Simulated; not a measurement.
# Mo: a line through a two-coordinate scan

How does the energy of Mo (Im-3m, No. 229; 1 atom in the cell) vary with length along [111] over the lengths across it, at volume per atom = 14.26 Å³?

The COD entry's cell or inner coordinates are ideal or old and differ from later refinements, so a difference from it is no clean test against experiment.

Computed with an electronic-structure code (DFT LDA, scalar-relativistic, plane waves, PAW, unless a step's input says otherwise).

23 further runs of the same task are left out: 23 set aside as unsound or not needed.

**1. The starting structure**

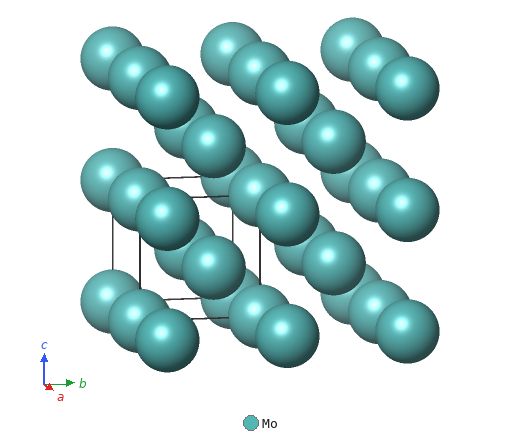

The starting structure, seen slightly off an axis (molybdenum teal). 2×2×2 cells are drawn. Atoms on the faces are drawn again on the opposite ones. The cell drawn here is the conventional one.

Coordinates:

```
CELL_PARAMETERS angstrom
-1.55568 1.55568 1.55568
1.55568 -1.55568 1.55568
1.55568 1.55568 -1.55568
ATOMIC_POSITIONS crystal
Mo 0.00000 0.00000 0.00000
```

This cell was relaxed beforehand with the same method: volume 15.06 Å³/atom, gap on the mesh none (metal).

**2. Plan of the line**

The energy is mapped over volume and the cell's shape.

- volume per atom: 7 values from 12.65 to 17.47 Å³
- length along [111] over the lengths across it, relative to the cubic cell: 9 values from 0.452 to 2.211

Nothing else is relaxed (symmetry fixes all fractional coordinates). Energies count from the relaxed crystal. Points are written as (first, second).

**3. Point (14.26 Å³, 0.551)**

input.yaml

```yaml
crystal:
  lattice:
    - [-2.1411636216, 1.5842189301, 1.5842189301]
    - [1.5842189301, -2.1411636216, 1.5842189301]
    - [1.5842189301, 1.5842189301, -2.1411636216]
  atoms:
    - { symbol: Mo, position: [0.0, 0.0, 0.0] }
basis:
  ecutwfc: 420
kpoints:
  mp_grid: { grid: [22, 22, 22] }
hamiltonian:
  xc: lda
  pseudopotentials: { kind: paw, paw: { folder: soft_1 } }
scf:
  occupations: { method: gaussian, width: 0.15 }
output:
  forces: true
  stress: true
  eigenvalues: true
```

On the command line:

```bash
$ dft run input.yaml --threads 1 --pin off --max-ram 2048MiB --backend cpu --events-out ev --progress --plain --runs-dir out
```

The program printed, cut to the lines that bear on the results:

```text
Warning: <dir> the record states the generating functional pbe (its physics header spells it `PBE`), which answers neither for hamiltonian.xc's functional nor for the lda family's — results may be inconsistent (PPs are generated against a specific XC)
Warning: RAYON_NUM_THREADS=1 ignored (pool sized by the plan → 1); use --threads N
[...]
Pseudopotentials: kind: paw
Pseudopotential: Mo, paw, valence charge 14, recommended cutoff 420 eV (normal), <dir>
Functional definition: SPW92
[...]
Crystal: 1 atoms, lattice volume = 14.257 Å³
Basis set: ecut = 420 eV, 283 PW (Γ)
Bands: 11, of which v1, the nominal top of the filled ones, is band 7 counted from 1 (6 counted from 0)
Symmetry: 12 space group operations
Space group: R-3m (ITA 166), of the structure as read, at distance tolerance 2.4e-5 Å
k-points: 1024 of 10648
[...]
SCF iter   1: F=—  HF=-4836.388321 eV  |F-HF|=—  |Δ(HF+E_count)|=         —  Δρ=7.05e-2  dr2=4.15e-1  ethr=3.10e-3  ⟨swp⟩=5.7  Hψ=75201  notcnv=0
[...]
SCF iter   7: F=-4836.252172 eV  HF=-4836.252172 eV  |F-HF|=2.51e-10  |Δ(HF+E_count)|=   4.47e-8  Δρ=2.51e-6  dr2=4.85e-10  ethr=7.14e-10  ⟨swp⟩=4.3  Hψ=39279  notcnv=0
[...]
SCF converged after 7 iterations
Free energy (F): -4836.252172 eV
[...]
E sigma→0 (E₀):  -4836.246876 eV
Entropy (-TS):   -0.010592 eV (-10.592 meV/atom)
Fermi energy:    23.063101 eV
[...]
--- Forces (eV/Å), atoms counted from 1 ---
  atom   1  Mo    -0.00000000     0.00000000     0.00000000
[...]
--- Stress (GPa, compression-positive) ---
      188.635179     192.405247     192.405247
      192.405247     188.635179     192.405247
      192.405247     192.405247     188.635179
  P = ⅓ Tr σ = 188.6352 GPa (1886.352 kbar)
--- Band table (eV; the first three rows and the last of 1024) ---
  k-point 0: bands = ["-41.4685", "-13.7496", "-13.7496", "-4.6607", "12.8885", "19.0542", "19.2778", "19.2778", "32.0992", "33.7042", "33.7042"]
[...]
```

It took 25 s on 1 thread of Arm Neoverse N1, shared host; peak memory 0.42 GiB.

That is 6638 meV/atom from the zero.

**4. Grid point (14.26 Å³, 0.672)**

Edit input.yaml of step 3 so:

```diff
@@ -2,5 +2,5 @@
   lattice:
-    - [-2.1411636216, 1.5842189301, 1.5842189301]
-    - [1.5842189301, -2.1411636216, 1.5842189301]
-    - [1.5842189301, 1.5842189301, -2.1411636216]
+    - [-1.9338469476, 1.553179855, 1.553179855]
+    - [1.553179855, -1.9338469476, 1.553179855]
+    - [1.553179855, 1.553179855, -1.9338469476]
   atoms:
```

On the command line:

```bash
$ dft run input.yaml --threads 1 --pin off --max-ram 2048MiB --backend cpu --events-out ev --progress --plain --runs-dir out
```

The program printed, cut to the lines that bear on the results:

```text
[...]
SCF converged after 7 iterations
Free energy (F): -4840.778176 eV
[...]
E sigma→0 (E₀):  -4840.773941 eV
Entropy (-TS):   -0.008470 eV (-8.470 meV/atom)
Fermi energy:    23.172706 eV
[...]
--- Forces (eV/Å), atoms counted from 1 ---
  atom   1  Mo     0.00000000    -0.00000000    -0.00000000
[...]
--- Stress (GPa, compression-positive) ---
       73.357418      76.730370      76.730370
       76.730370      73.357418      76.730370
       76.730370      76.730370      73.357418
  P = ⅓ Tr σ = 73.3574 GPa (733.574 kbar)
--- Band table (eV; the first three rows and the last of 1024) ---
  k-point 0: bands = ["-39.0487", "-12.1476", "-12.1476", "-8.4171", "15.0856", "17.9761", "20.8066", "20.8066", "29.2937", "29.2937", "33.8590"]
[...]
```

Run time: 23 s. Hardware: 1 thread of Arm Neoverse N1, shared host; peak memory 0.42 GiB.

On the map this point reads 2112 meV/atom.

**5. Grid point (14.26 Å³, 0.820)**

Edit input.yaml of step 4 so:

```diff
@@ -2,5 +2,5 @@
   lattice:
-    - [-1.9338469476, 1.553179855, 1.553179855]
-    - [1.553179855, -1.9338469476, 1.553179855]
-    - [1.553179855, 1.553179855, -1.9338469476]
+    - [-1.7297871111, 1.534064792, 1.534064792]
+    - [1.534064792, -1.7297871111, 1.534064792]
+    - [1.534064792, 1.534064792, -1.7297871111]
   atoms:
```

On the command line:

```bash
$ dft run input.yaml --threads 1 --pin off --max-ram 2048MiB --backend cpu --events-out ev --progress --plain --runs-dir out
```

The program printed, cut to the lines that bear on the results:

```text
[...]
SCF converged after 7 iterations
Free energy (F): -4842.448358 eV
[...]
E sigma→0 (E₀):  -4842.444808 eV
Entropy (-TS):   -0.007100 eV (-7.100 meV/atom)
Fermi energy:    23.178825 eV
[...]
--- Forces (eV/Å), atoms counted from 1 ---
  atom   1  Mo     0.00000000     0.00000000     0.00000000
[...]
--- Stress (GPa, compression-positive) ---
       27.992733      25.954448      25.954448
       25.954448      27.992733      25.954448
       25.954448      25.954448      27.992733
  P = ⅓ Tr σ = 27.9927 GPa (279.927 kbar)
--- Band table (eV; the first three rows and the last of 1024) ---
  k-point 0: bands = ["-38.2029", "-11.4257", "-11.4257", "-10.3089", "15.6656", "19.2511", "21.7868", "21.7868", "26.2151", "26.2151", "35.7954"]
[...]
```

Run time: 19 s. Hardware: 1 thread of Arm Neoverse N1, shared host; peak memory 0.42 GiB.

On the map this point reads 442 meV/atom.

**6. Changed: accuracy medium, ecutwfc left out**

Edit input.yaml of step 5 so:

```diff
@@ -7,4 +7,2 @@
     - { symbol: Mo, position: [0.0, 0.0, 0.0] }
-basis:
-  ecutwfc: 420
 kpoints:
@@ -18,3 +16,4 @@
   forces: true
+  eigenvalues: true
   stress: true
-  eigenvalues: true
+accuracy: medium
```

On the command line:

```bash
$ dft run input.yaml --threads 1 --pin off --max-ram 2048MiB --backend cpu --events-out ev --progress --plain --runs-dir out
```

The program printed, cut to the lines that bear on the results:

```text
Warning: <dir> the record states the generating functional pbe (its physics header spells it `PBE`), which answers neither for hamiltonian.xc's functional nor for the lda family's — results may be inconsistent (PPs are generated against a specific XC)
Warning: RAYON_NUM_THREADS=1 ignored (pool sized by the plan → 1); use --threads N
[...]
[... 3 set-up lines as earlier in the session ...]
[...]
Crystal: 1 atoms, lattice volume = 14.257 Å³
Basis set: ecut = 420 eV, 273 PW (Γ)
Bands: 11, of which v1, the nominal top of the filled ones, is band 7 counted from 1 (6 counted from 0)
[... 2 set-up lines as earlier in the session ...]
k-points: 1024 of 10648
[...]
SCF iter   1: F=—  HF=-4842.973244 eV  |F-HF|=—  |Δ(HF+E_count)|=         —  Δρ=1.01e-1  dr2=1.29e0  ethr=3.10e-3  ⟨swp⟩=5.0  Hψ=61593  notcnv=0
[...]
SCF iter   7: F=-4842.448358 eV  HF=-4842.448358 eV  |F-HF|=5.07e-9  |Δ(HF+E_count)|=   6.57e-8  Δρ=1.22e-5  dr2=7.86e-9  ethr=7.14e-10  ⟨swp⟩=4.0  Hψ=32924  notcnv=0
[...]
SCF converged after 7 iterations
Free energy (F): -4842.448358 eV
[...]
E sigma→0 (E₀):  -4842.444808 eV
Entropy (-TS):   -0.007100 eV (-7.100 meV/atom)
Fermi energy:    23.178825 eV
[...]
--- Forces (eV/Å), atoms counted from 1 ---
  atom   1  Mo     0.00000000     0.00000000     0.00000000
[...]
--- Stress (GPa, compression-positive) ---
       27.992733      25.954448      25.954448
       25.954448      27.992733      25.954448
       25.954448      25.954448      27.992733
  P = ⅓ Tr σ = 27.9927 GPa (279.927 kbar)
--- Band table (eV; the first three rows and the last of 1024) ---
  k-point 0: bands = ["-38.2029", "-11.4257", "-11.4257", "-10.3089", "15.6656", "19.2511", "21.7868", "21.7868", "26.2151", "26.2151", "35.7954"]
[...]
```

It took 19 s on 1 thread of Arm Neoverse N1, shared host; peak memory 0.42 GiB.

```tsv
run	ending	energy change	pressure (GPa)	gap (eV)	force (eV/Å)	cycles	time
step 5	converged	0	28.0	0.00	0.00	7	19 s
variant	converged	0.0 meV/atom	28.0	0.00	0.00	7	19 s
```

The changed keys (accuracy and ecutwfc) make no visible difference here (energy 0.0 meV/atom).

**7. The run at (14.26 Å³, 1.219)**

Edit input.yaml of step 5 so:

```diff
@@ -2,5 +2,5 @@
   lattice:
-    - [-1.7297871111, 1.534064792, 1.534064792]
-    - [1.534064792, -1.7297871111, 1.534064792]
-    - [1.534064792, 1.534064792, -1.7297871111]
+    - [-1.3252299823, 1.5343614346, 1.5343614346]
+    - [1.5343614346, -1.3252299823, 1.5343614346]
+    - [1.5343614346, 1.5343614346, -1.3252299823]
   atoms:
```

On the command line:

```bash
$ dft run input.yaml --threads 1 --pin off --max-ram 2048MiB --backend cpu --events-out ev --progress --plain --runs-dir out
```

The program printed, cut to the lines that bear on the results:

```text
Warning: <dir> the record states the generating functional pbe (its physics header spells it `PBE`), which answers neither for hamiltonian.xc's functional nor for the lda family's — results may be inconsistent (PPs are generated against a specific XC)
Warning: RAYON_NUM_THREADS=1 ignored (pool sized by the plan → 1); use --threads N
[...]
[... 3 set-up lines as earlier in the session ...]
[...]
Crystal: 1 atoms, lattice volume = 14.257 Å³
Basis set: ecut = 420 eV, 279 PW (Γ)
Bands: 11, of which v1, the nominal top of the filled ones, is band 7 counted from 1 (6 counted from 0)
[... 2 set-up lines as earlier in the session ...]
k-points: 1024 of 10648
[...]
SCF iter   1: F=—  HF=-4843.153449 eV  |F-HF|=—  |Δ(HF+E_count)|=         —  Δρ=1.05e-1  dr2=1.39e0  ethr=3.10e-3  ⟨swp⟩=5.0  Hψ=60873  notcnv=0
[...]
SCF iter   7: F=-4842.592869 eV  HF=-4842.592869 eV  |F-HF|=7.59e-9  |Δ(HF+E_count)|=   4.92e-8  Δρ=1.65e-5  dr2=1.21e-8  ethr=7.14e-10  ⟨swp⟩=3.9  Hψ=32431  notcnv=0
[...]
SCF converged after 7 iterations
Free energy (F): -4842.592869 eV
[...]
E sigma→0 (E₀):  -4842.589185 eV
Entropy (-TS):   -0.007367 eV (-7.367 meV/atom)
Fermi energy:    23.271417 eV
[...]
--- Forces (eV/Å), atoms counted from 1 ---
  atom   1  Mo     0.00000000    -0.00000000    -0.00000000
[...]
--- Stress (GPa, compression-positive) ---
       24.154784     -13.038956     -13.038956
      -13.038956      24.154784     -13.038956
      -13.038956     -13.038956      24.154784
  P = ⅓ Tr σ = 24.1548 GPa (241.548 kbar)
--- Band table (eV; the first three rows and the last of 1024) ---
  k-point 0: bands = ["-38.1131", "-11.3690", "-10.9244", "-10.9244", "15.6794", "19.9838", "19.9838", "23.8651", "25.7039", "25.7039", "37.2497"]
[...]
```

Run time: 17 s. Hardware: 1 thread of Arm Neoverse N1, shared host; peak memory 0.42 GiB.

That is 297 meV/atom from the zero.

**8. Grid point (14.26 Å³, 1.487)**

input.yaml

```yaml
crystal:
  lattice:
    - [-1.1210465086, 1.5555468267, 1.5555468267]
    - [1.5555468267, -1.1210465086, 1.5555468267]
    - [1.5555468267, 1.5555468267, -1.1210465086]
  atoms:
    - { symbol: Mo, position: [0.0, 0.0, 0.0] }
basis:
  ecutwfc: 420
kpoints:
  mp_grid: { grid: [22, 22, 22] }
hamiltonian:
  xc: lda
  pseudopotentials: { kind: paw, paw: { folder: soft_1 } }
scf:
  occupations: { method: gaussian, width: 0.15 }
output:
  forces: true
  stress: true
  eigenvalues: true
  write_density: true
  write_potential: true
  elf: true
  volumetric_format: npy
```

On the command line:

```bash
$ dft run input.yaml --threads 1 --pin off --max-ram 2048MiB --backend cpu --events-out ev --progress --plain --runs-dir out
```

The program printed, cut to the lines that bear on the results:

```text
Warning: <dir> the record states the generating functional pbe (its physics header spells it `PBE`), which answers neither for hamiltonian.xc's functional nor for the lda family's — results may be inconsistent (PPs are generated against a specific XC)
Warning: RAYON_NUM_THREADS=1 ignored (pool sized by the plan → 1); use --threads N
[...]
[... 3 set-up lines as earlier in the session ...]
[...]
Crystal: 1 atoms, lattice volume = 14.257 Å³
Basis set: ecut = 420 eV, 291 PW (Γ)
Bands: 11, of which v1, the nominal top of the filled ones, is band 7 counted from 1 (6 counted from 0)
[... 2 set-up lines as earlier in the session ...]
k-points: 1024 of 10648
[...]
SCF iter   1: F=—  HF=-4842.451552 eV  |F-HF|=—  |Δ(HF+E_count)|=         —  Δρ=9.32e-2  dr2=1.03e0  ethr=3.10e-3  ⟨swp⟩=5.0  Hψ=61883  notcnv=0
[...]
SCF iter   6: F=-4842.040981 eV  HF=-4842.040981 eV  |F-HF|=2.31e-9  |Δ(HF+E_count)|=   4.61e-8  Δρ=7.17e-6  dr2=3.14e-9  ethr=7.14e-10  ⟨swp⟩=8.2  Hψ=71657  notcnv=0
[...]
SCF converged after 6 iterations
Free energy (F): -4842.040981 eV
[...]
E sigma→0 (E₀):  -4842.037667 eV
Entropy (-TS):   -0.006629 eV (-6.629 meV/atom)
Fermi energy:    23.257709 eV
[...]
--- Forces (eV/Å), atoms counted from 1 ---
  atom   1  Mo     0.00000000     0.00000000    -0.00000000
[...]
--- Stress (GPa, compression-positive) ---
       34.619973     -17.811753     -17.811753
      -17.811753      34.619973     -17.811753
      -17.811753     -17.811753      34.619973
  P = ⅓ Tr σ = 34.6200 GPa (346.200 kbar)
--- Band table (eV; the first three rows and the last of 1024) ---
  k-point 0: bands = ["-38.1817", "-11.2731", "-10.8271", "-10.8271", "15.7999", "18.5074", "18.5074", "26.0391", "27.0471", "27.0471", "37.7216"]
[...]
```

Run time: 21 s. Hardware: 1 thread of Arm Neoverse N1, shared host; peak memory 0.41 GiB.

Axes a, b and c in the maps are those of this run's conventional cell (a, b, c = 3.785, 3.785, 3.447 Å).

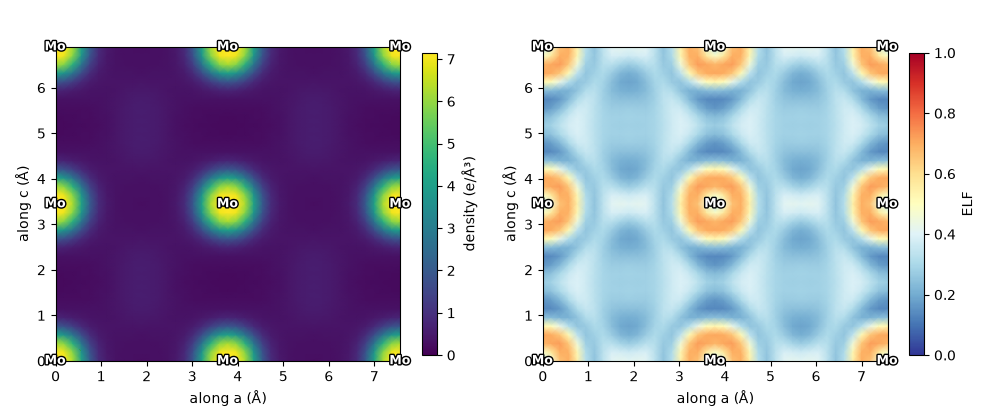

Density (left) and ELF (right) in a lattice plane of the grid's cell (edges 3.79 and 3.45 Å, at 0.000 of the third edge), which holds Mo. Only atoms in the plane are labelled. Both are smooth fields of the valence electrons: close to the nuclei they are not physical.

On the map this point reads 849 meV/atom.

**9. Point (14.26 Å³, 1.813)**

input.yaml

```yaml
crystal:
  lattice:
    - [-0.9131216216, 1.5922422569, 1.5922422569]
    - [1.5922422569, -0.9131216216, 1.5922422569]
    - [1.5922422569, 1.5922422569, -0.9131216216]
  atoms:
    - { symbol: Mo, position: [0.0, 0.0, 0.0] }
basis:
  ecutwfc: 420
kpoints:
  mp_grid: { grid: [22, 22, 22] }
hamiltonian:
  xc: lda
  pseudopotentials: { kind: paw, paw: { folder: soft_1 } }
scf:
  occupations: { method: gaussian, width: 0.15 }
output:
  forces: true
  stress: true
  eigenvalues: true
```

On the command line:

```bash
$ dft run input.yaml --threads 1 --pin off --max-ram 2048MiB --backend cpu --events-out ev --progress --plain --runs-dir out
```

The program printed, cut to the lines that bear on the results:

```text
Warning: <dir> the record states the generating functional pbe (its physics header spells it `PBE`), which answers neither for hamiltonian.xc's functional nor for the lda family's — results may be inconsistent (PPs are generated against a specific XC)
Warning: RAYON_NUM_THREADS=1 ignored (pool sized by the plan → 1); use --threads N
[...]
[... 3 set-up lines as earlier in the session ...]
[...]
Crystal: 1 atoms, lattice volume = 14.257 Å³
Basis set: ecut = 420 eV, 263 PW (Γ)
Bands: 11, of which v1, the nominal top of the filled ones, is band 7 counted from 1 (6 counted from 0)
[... 2 set-up lines as earlier in the session ...]
k-points: 1024 of 10648
[...]
SCF iter   1: F=—  HF=-4841.803571 eV  |F-HF|=—  |Δ(HF+E_count)|=         —  Δρ=8.52e-2  dr2=7.88e-1  ethr=3.10e-3  ⟨swp⟩=5.0  Hψ=62480  notcnv=0
[...]
SCF iter   6: F=-4841.495551 eV  HF=-4841.495551 eV  |F-HF|=1.89e-9  |Δ(HF+E_count)|=   1.83e-8  Δρ=5.80e-6  dr2=2.47e-9  ethr=3.89e-10  ⟨swp⟩=2.0  Hψ=40348  notcnv=0
[...]
SCF converged after 6 iterations
Free energy (F): -4841.495551 eV
[...]
E sigma→0 (E₀):  -4841.490421 eV
Entropy (-TS):   -0.010260 eV (-10.260 meV/atom)
Fermi energy:    23.069154 eV
[...]
--- Forces (eV/Å), atoms counted from 1 ---
  atom   1  Mo     0.00000000    -0.00000000     0.00000000
[...]
--- Stress (GPa, compression-positive) ---
       44.969735      -9.580022      -9.580022
       -9.580022      44.969735      -9.580022
       -9.580022      -9.580022      44.969735
  P = ⅓ Tr σ = 44.9697 GPa (449.697 kbar)
--- Band table (eV; the first three rows and the last of 1024) ---
  k-point 0: bands = ["-38.2190", "-11.0170", "-10.8421", "-10.8421", "15.8817", "17.6928", "17.6928", "27.6905", "28.0005", "28.0005", "39.3173"]
[...]
```

Run time: 21 s. Hardware: 1 thread of Arm Neoverse N1, shared host; peak memory 0.42 GiB.

Energy on the map's scale: 1394 meV/atom.

**10. The line in numbers**

```
length along [111] over the lengths across it, relative to the cubic cell  step  energy (meV/atom)  slope (meV/atom per unit)  pressure (GPa)
                                                                    0.551     3               6638                     −62090             189
                                                                    0.672     4               2112                     −20306              73
                                                                    0.820     5                442                      −5632              28
                                                                    1.000     –                 43                          0              18
                                                                    1.219     7                297                       1903              24
                                                                    1.487     8                849                       2132              35
                                                                    1.813     9               1394                        940              45
                                                                    2.211     –               1387                       −830              45
```

Energies count from the relaxed crystal. Rows without a step come from runs not printed here or follow by symmetry. Slopes come from the forces (and the stress, where the cell changes), not from differences of energies.

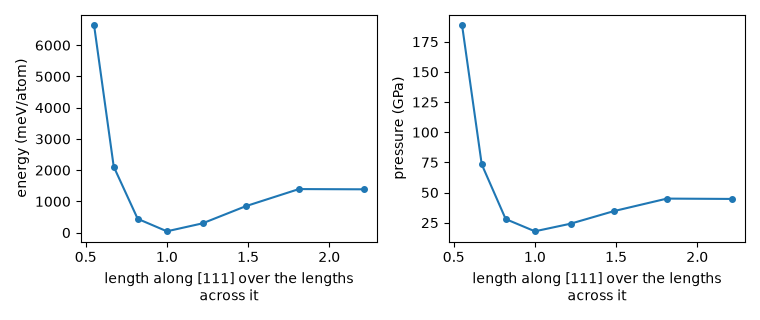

Energy and pressure along the line.

```tsv
run	outcome
step 6, run with accuracy medium, ecutwfc left out (against step 5)	0.0 meV/atom
```

In words: The lowest point of the line is at 1.000, 43 meV/atom from the zero. Energies and slopes round the minimum, fitted together, put the minimum at 0.9998, with a curvature of about 15000 meV/atom per (unit)². The highest point computed, at 0.551, lies 6595 meV/atom above the lowest. This is one cut through a surface in two coordinates; the map's lowest point lies off it.
